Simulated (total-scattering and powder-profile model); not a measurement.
# Reading crystallite size from peak widths: SrMg₂FeH₈

SrMg₂FeH₈ in the trigonal space group P3̄m1, with a = 4.469 Å and c = 6.518 Å (computed by DFT). The lines were simulated for Co Kα₁ and Kα₂ radiation with everything equal but the crystallites: large ones, ones of 12 nm and 8 nm, and ones with a microstrain of 0.4 %. The left panel shows the shape that the simulation gives one line, without its neighbours; the right one shows the widths of all lines. All widths are those of the Kα₁ line alone; the Kα₂ line beside it widens the peak that is measured.

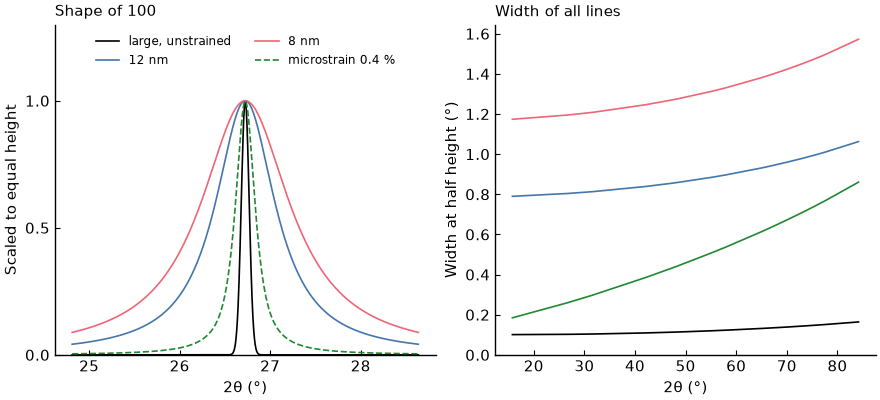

(100) at 26.7° is 0.102° wide for large, unstrained crystallites, which is the instrument's share, and 1.195° for crystallites of 8 nm. Scherrer's formula D = 0.9λ/(β cos θ), with the difference of 1.093° as β, gives 8.7 nm against the 8 nm put in; the two widths don't simply add, since the instrument's part is Gaussian and that of the size Lorentzian. Microstrain, a spread of the lattice constants, broadens lines by 4ε tan θ and so acts most at high angles (0.185° to 0.861° wide over this range at 0.4 %), while the size broadens them by 1/cos θ, nearly evenly at low angles. That difference tells the two apart. Whether SrMg₂FeH₈ takes this structure at room conditions isn't tested here.
